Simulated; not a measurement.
# CdS: a listed cell, distorted in several ways

How do energy, forces, pressure and gap of CdS change under moves of single atoms, further strains and shifts, distortions that keep the symmetry, other functionals? Each case is one self-consistent run.

The COD entry's cell or inner coordinates are ideal or old and differ from later refinements, so a difference from it is no clean test against experiment.

Program: an electronic-structure code. Level of theory: DFT PBEsol, scalar-relativistic, plane waves, PAW. These are calculated values, not measurements.

1 further run of the same task is left out (set aside as unsound or not needed).

### Step 1. The starting structure

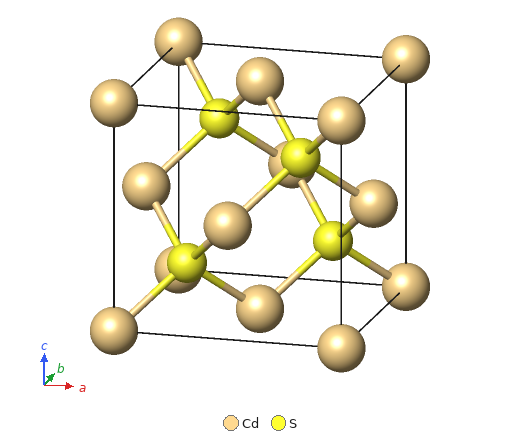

The starting structure, seen slightly off an axis (cadmium orange, sulfur yellow). Atoms on the faces are drawn again on the opposite ones. The cell drawn here is the conventional one.

Structure file:

```xyz
2
Lattice="0.0000 2.9100 2.9100 2.9100 0.0000 2.9100 2.9100 2.9100 0.0000" Properties=species:S:1:pos:R:3 pbc="T T T"
Cd    0.0000    0.0000    0.0000
S     4.3650    4.3650    4.3650
```

The structure comes from the Crystallography Open Database.

### Step 2. A single atom displaced

The change: atom 1 (Cd) moved by 0.09 Å.

Input file input.yaml:

```yaml
crystal:
  lattice:
    - [0.0, 2.91, 2.91]
    - [2.91, 0.0, 2.91]
    - [2.91, 2.91, 0.0]
  atoms:
    - { symbol: Cd, position: [0.0154639175, 0.0154639175, -0.0154639175] }
    - { symbol: S, position: [0.75, 0.75, 0.75] }
basis:
  ecutwfc: 420
kpoints:
  mp_grid: { grid: [8, 8, 8] }
hamiltonian:
  xc: pbesol
scf:
  occupations: { method: gaussian, width: 0.02 }
output:
  forces: true
  stress: true
  eigenvalues: true
  populations: true
```

The run is started by

```console
dft run input.yaml --threads 1 --pin off --max-ram 1331MiB --backend cpu --events-out ev --progress --plain --runs-dir out
```

The program printed, shortened:

```text
Warning: RAYON_NUM_THREADS=1 ignored (pool sized by the plan → 1); use --threads N
[...]
Pseudopotentials: kind: paw
Pseudopotential: Cd, paw, valence charge 20, recommended cutoff 420 eV (normal), Cd.paw
Pseudopotential: S, paw, valence charge 6, recommended cutoff 420 eV (normal), S.paw
Functional definition: PBEsol
[...]
Crystal: 2 atoms, lattice volume = 49.284 Å³
Basis set: ecut = 420 eV, 941 PW (Γ), exchange–correlation on 60×60×60 points (8 copies of the dense FFT grid, shifted against one another)
Bands: 17, of which v1, the nominal top of the filled ones, is band 13 counted from 1 (12 counted from 0)
Symmetry: 4 space group operations
Space group: Imm2 (ITA 44), of the structure as read, at distance tolerance 3.7e-5 Å
k-points: 95 of 512 (time reversal used)
[...]
SCF iter   1: F=—  HF=-9070.208135 eV  |F-HF|=—  |Δ(HF+E_count)|=         —  Δρ=5.31e-3  dr2=1.87e-2  ethr=1.77e-3  ⟨swp⟩=5.9  Hψ=8313  notcnv=0
[...]
SCF iter   6: F=-9070.202759 eV  HF=-9070.202759 eV  |F-HF|=1.41e-8  |Δ(HF+E_count)|=   1.09e-7  Δρ=5.00e-6  dr2=8.28e-9  ethr=3.85e-10  ⟨swp⟩=5.0  Hψ=6951  notcnv=0
[...]
SCF converged after 6 iterations
Free energy (F): -9070.202759 eV
[...]
E sigma→0 (E₀):  -9070.202759 eV
Fermi energy:    7.420496 eV
[...]
--- Forces (eV/Å), atoms counted from 1 ---
  atom   1  Cd    -0.00000000     0.00000000    -0.44791998
  atom   2  S      0.00000000    -0.00000000     0.44792627
[...]
--- Stress (GPa, compression-positive) ---
        0.420939      -1.919932      -0.000000
       -1.919932       0.420939       0.000000
       -0.000000       0.000000       0.166544
  P = ⅓ Tr σ = 0.3361 GPa (3.361 kbar)
--- Band table (eV; the first three rows and the last of 95) ---
  k-point 0: bands = ["-94.3195", "-55.4224", "-55.4218", "-55.4214", "-5.5330", "-0.9279", "-0.8578", "-0.7936", "-0.3641", "-0.3601", "6.8599", "6.9071", "6.9157", "7.9253", "13.3085", "13.3174", "13.3622"]
[...]
--- Löwdin populations: 2 sites ---
  site symbol       q [e]
     0     Cd     18.7375
     1      S      7.0578
  spilling = 0.007872 (of n_electrons = 26.000000)
```

It took 8.7 s on 1 thread of an x86-64 CPU, shared host; peak memory 0.48 GiB.

Per atom:

| atom | Löwdin electrons |
| --- | --- |
| Cd1 | 18.74 |
| S2 | 7.06 |

The Löwdin counts miss 0.20 of the 26 electrons, which the atomic orbitals do not span, so they are no charges.

### Step 3. A change within the space group

Against the listed cell: strain xx, yy, zz, yz, xz, xy = +1.7, +1.7, +1.7, +0.0, +0.0, +0.0 %.

Input file input.yaml:

```yaml
crystal:
  lattice:
    - [0.0, 2.9599647, 2.9599647]
    - [2.9599647, 0.0, 2.9599647]
    - [2.9599647, 2.9599647, 0.0]
  atoms:
    - { symbol: Cd, position: [0.0, 0.0, 0.0] }
    - { symbol: S, position: [0.75, 0.75, 0.75] }
basis:
  ecutwfc: 420
kpoints:
  mp_grid: { grid: [8, 8, 8] }
hamiltonian:
  xc: pbesol
scf:
  occupations: { method: gaussian, width: 0.02 }
output:
  forces: true
  stress: true
  eigenvalues: true
```

The run is started by

```console
dft run input.yaml --threads 1 --pin off --max-ram 1331MiB --backend cpu --events-out ev --progress --plain --runs-dir out
```

The program printed, shortened:

```text
Warning: RAYON_NUM_THREADS=1 ignored (pool sized by the plan → 1); use --threads N
[...]
[... 4 set-up lines as earlier in the session ...]
[...]
Crystal: 2 atoms, lattice volume = 51.867 Å³
Basis set: ecut = 420 eV, 965 PW (Γ), exchange–correlation on 60×60×60 points (8 copies of the dense FFT grid, shifted against one another)
Bands: 17, of which v1, the nominal top of the filled ones, is band 13 counted from 1 (12 counted from 0)
Symmetry: 24 space group operations
Space group: F-43m (ITA 216), of the structure as read, at distance tolerance 3.7e-5 Å
k-points: 29 of 512 (time reversal used)
[...]
SCF iter   1: F=—  HF=-9070.207262 eV  |F-HF|=—  |Δ(HF+E_count)|=         —  Δρ=5.28e-3  dr2=2.03e-2  ethr=1.77e-3  ⟨swp⟩=5.9  Hψ=2498  notcnv=0
[...]
SCF iter   6: F=-9070.201368 eV  HF=-9070.201368 eV  |F-HF|=7.64e-9  |Δ(HF+E_count)|=   1.76e-7  Δρ=4.88e-6  dr2=7.18e-9  ethr=3.85e-10  ⟨swp⟩=5.0  Hψ=2149  notcnv=0
[...]
SCF converged after 6 iterations
Free energy (F): -9070.201368 eV
[...]
E sigma→0 (E₀):  -9070.201368 eV
Fermi energy:    6.648571 eV
[...]
--- Forces (eV/Å), atoms counted from 1 ---
  atom   1  Cd    -0.00000000     0.00000000     0.00000000
  atom   2  S      0.00000000    -0.00000000     0.00000000
[...]
--- Stress (GPa, compression-positive) ---
       -2.681499       0.000000       0.000000
        0.000000      -2.681499       0.000000
       -0.000000       0.000000      -2.681499
  P = ⅓ Tr σ = -2.6815 GPa (-26.815 kbar)
--- Band table (eV; the first three rows and the last of 29) ---
  k-point 0: bands = ["-94.9233", "-56.0245", "-56.0245", "-56.0245", "-5.9221", "-1.3782", "-1.3782", "-1.3782", "-0.9485", "-0.9485", "6.1924", "6.1924", "6.1924", "7.1043", "12.6206", "12.6206", "12.6206"]
[...]
```

It took 2.3 s on 1 thread of an x86-64 CPU, shared host; peak memory 0.43 GiB.

### Step 4. A distortion of lower symmetry

The change: strain xx, yy, zz, yz, xz, xy = +4.4, +4.4, +4.4, +2.0, -2.0, +2.0 %; atoms moved by 0.03 Å root mean square, at most 0.03 Å.

Input file input.yaml:

```yaml
crystal:
  lattice:
    - [0.0, 3.0962109, 3.0962109]
    - [2.9798109, 0.1164, 2.9798109]
    - [3.0962109, 3.0962109, 0.0]
  atoms:
    - { symbol: Cd, position: [-0.0029760323, 0.0089280969, -0.0029760323] }
    - { symbol: S, position: [0.7529760323, 0.7410719031, 0.7529760323] }
basis:
  ecutwfc: 420
kpoints:
  mp_grid: { grid: [8, 8, 8] }
hamiltonian:
  xc: pbesol
scf:
  occupations: { method: gaussian, width: 0.02 }
output:
  forces: true
  stress: true
  eigenvalues: true
```

The run is started by

```console
dft run input.yaml --threads 1 --pin off --max-ram 1331MiB --backend cpu --events-out ev --progress --plain --runs-dir out
```

The program printed, shortened:

```text
Warning: RAYON_NUM_THREADS=1 ignored (pool sized by the plan → 1); use --threads N
[...]
[... 4 set-up lines as earlier in the session ...]
[...]
Crystal: 2 atoms, lattice volume = 56.016 Å³
Basis set: ecut = 420 eV, 1073 PW (Γ), exchange–correlation on 60×60×60 points (8 copies of the dense FFT grid, shifted against one another)
Bands: 17, of which v1, the nominal top of the filled ones, is band 13 counted from 1 (12 counted from 0)
Symmetry: 6 space group operations
Space group: R3m (ITA 160), of the structure as read, at distance tolerance 3.8e-5 Å
k-points: 65 of 512 (time reversal used)
[...]
SCF iter   1: F=—  HF=-9070.045373 eV  |F-HF|=—  |Δ(HF+E_count)|=         —  Δρ=5.25e-3  dr2=2.30e-2  ethr=1.77e-3  ⟨swp⟩=5.9  Hψ=5638  notcnv=0
[...]
SCF iter   6: F=-9070.038740 eV  HF=-9070.038740 eV  |F-HF|=3.06e-8  |Δ(HF+E_count)|=   2.12e-7  Δρ=5.04e-6  dr2=9.00e-9  ethr=3.85e-10  ⟨swp⟩=5.0  Hψ=4718  notcnv=0
[...]
SCF converged after 6 iterations
Free energy (F): -9070.038740 eV
[...]
E sigma→0 (E₀):  -9070.038740 eV
Fermi energy:    5.603598 eV
[...]
--- Forces (eV/Å), atoms counted from 1 ---
  atom   1  Cd    -0.31844240     0.31844240    -0.31844240
  atom   2  S      0.31844025    -0.31844025     0.31844025
[...]
--- Stress (GPa, compression-positive) ---
       -5.101561      -1.894808       1.894808
       -1.894808      -5.101561      -1.894808
        1.894808      -1.894808      -5.101561
  P = ⅓ Tr σ = -5.1016 GPa (-51.016 kbar)
--- Band table (eV; the first three rows and the last of 65) ---
  k-point 0: bands = ["-95.8269", "-56.9273", "-56.9273", "-56.9267", "-6.5341", "-2.2447", "-2.1440", "-2.1440", "-1.8269", "-1.8269", "5.1954", "5.1954", "5.2073", "5.9999", "11.3905", "11.3905", "12.1778"]
[...]
```

It took 7.1 s on 1 thread of an x86-64 CPU, shared host; peak memory 0.48 GiB.

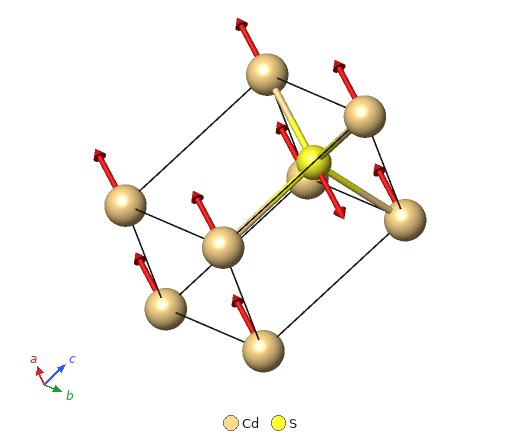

The distorted cell with the forces as red arrows; the longest stands for 0.55 eV/Å.

### Step 5. A change within a subgroup

The change: strain xx, yy, zz, yz, xz, xy = +2.9, +8.9, +2.9, +0.1, +4.0, +0.1 %; atoms moved by 0.10 Å root mean square, at most 0.10 Å.

Input file input.yaml:

```yaml
crystal:
  lattice:
    - [0.118437, 3.1718709, 2.9972709]
    - [3.1100043, 0.0057036, 3.1100043]
    - [2.9972709, 3.1718709, 0.118437]
  atoms:
    - { symbol: Cd, position: [-0.0143781107, 0.001074311, -0.0143781107] }
    - { symbol: S, position: [0.7643781107, 0.748925689, 0.7643781107] }
basis:
  ecutwfc: 420
kpoints:
  mp_grid: { grid: [8, 8, 8] }
hamiltonian:
  xc: pbesol
scf:
  occupations: { method: gaussian, width: 0.02 }
output:
  forces: true
  stress: true
  eigenvalues: true
```

The run is started by

```console
dft run input.yaml --threads 1 --pin off --max-ram 1331MiB --backend cpu --events-out ev --progress --plain --runs-dir out
```

The program printed, shortened:

```text
Warning: RAYON_NUM_THREADS=1 ignored (pool sized by the plan → 1); use --threads N
[...]
[... 4 set-up lines as earlier in the session ...]
[...]
Crystal: 2 atoms, lattice volume = 56.746 Å³
Basis set: ecut = 420 eV, 1119 PW (Γ), exchange–correlation on 60×60×60 points (8 copies of the dense FFT grid, shifted against one another)
Bands: 17, of which v1, the nominal top of the filled ones, is band 13 counted from 1 (12 counted from 0)
Symmetry: 2 space group operations
Space group: Cm (ITA 8), of the structure as read, at distance tolerance 3.8e-5 Å
k-points: 150 of 512 (time reversal used)
[...]
SCF iter   1: F=—  HF=-9069.982847 eV  |F-HF|=—  |Δ(HF+E_count)|=         —  Δρ=5.31e-3  dr2=2.42e-2  ethr=1.77e-3  ⟨swp⟩=6.0  Hψ=12920  notcnv=0
[...]
SCF iter   6: F=-9069.975959 eV  HF=-9069.975959 eV  |F-HF|=3.89e-8  |Δ(HF+E_count)|=   2.73e-7  Δρ=5.47e-6  dr2=1.12e-8  ethr=3.85e-10  ⟨swp⟩=5.0  Hψ=10806  notcnv=0
[...]
SCF converged after 6 iterations
Free energy (F): -9069.975959 eV
[...]
E sigma→0 (E₀):  -9069.975959 eV
Fermi energy:    5.505304 eV
[...]
--- Forces (eV/Å), atoms counted from 1 ---
  atom   1  Cd     0.30190305     0.43655957     0.30190305
  atom   2  S     -0.30190487    -0.43656316    -0.30190487
[...]
--- Stress (GPa, compression-positive) ---
       -5.587647       0.515302      -1.029349
        0.515301      -7.319661       0.515301
       -1.029349       0.515302      -5.587647
  P = ⅓ Tr σ = -6.1650 GPa (-61.650 kbar)
--- Band table (eV; the first three rows and the last of 150) ---
  k-point 0: bands = ["-95.9982", "-57.1101", "-57.0979", "-57.0848", "-6.5874", "-2.3792", "-2.2865", "-2.2289", "-2.0006", "-1.9834", "4.8100", "5.0022", "5.2944", "5.7162", "11.1544", "11.5781", "11.9631"]
[...]
```

Wall time 14 s (1 thread of an x86-64 CPU, shared host); peak memory 0.55 GiB.

(Continued in part 2 of 2.)
